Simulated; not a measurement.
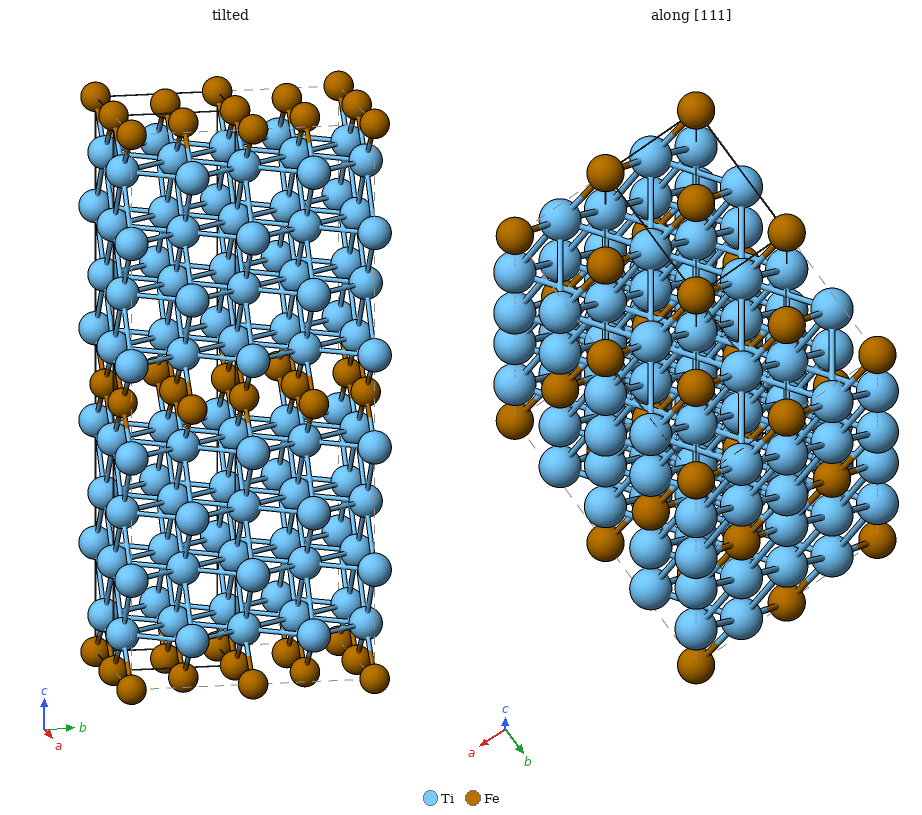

An orthographic ball-and-stick view of the structure, slightly off an axis and along [111]. A block of 2×2×1 cells is shown, with one conventional unit cell in solid outline. Cell: a = 3.287 Å, b = 4.590 Å, c = 21.024 Å, α = 90.00°, β = 90.00°, γ = 90.00°.

- The material is Ti₄Fe.
- Space group: Fmmm (No. 69). Lattice: face-centred orthorhombic.
- Counting shared atoms by their share gives 16 Ti, 4 Fe, or 20 atoms.
- The Fe atoms are each bonded to four Ti in a square planar arrangement at about 2.4 Å. Not all metal-metal contacts are counted.
- The bonds build a three-dimensional framework.

The structure was taken from a structure listed in the Materials Project. Earlier steps of the study may have refined or changed the cell and positions. It was set up as input for a calculation with the program.

Cost: the PBE single point behind this (5 atoms in its input) was stopped at its time limit after 1.7 min of wall time on one thread of Arm Neoverse N1. The host was shared with other jobs. The program was a development build.
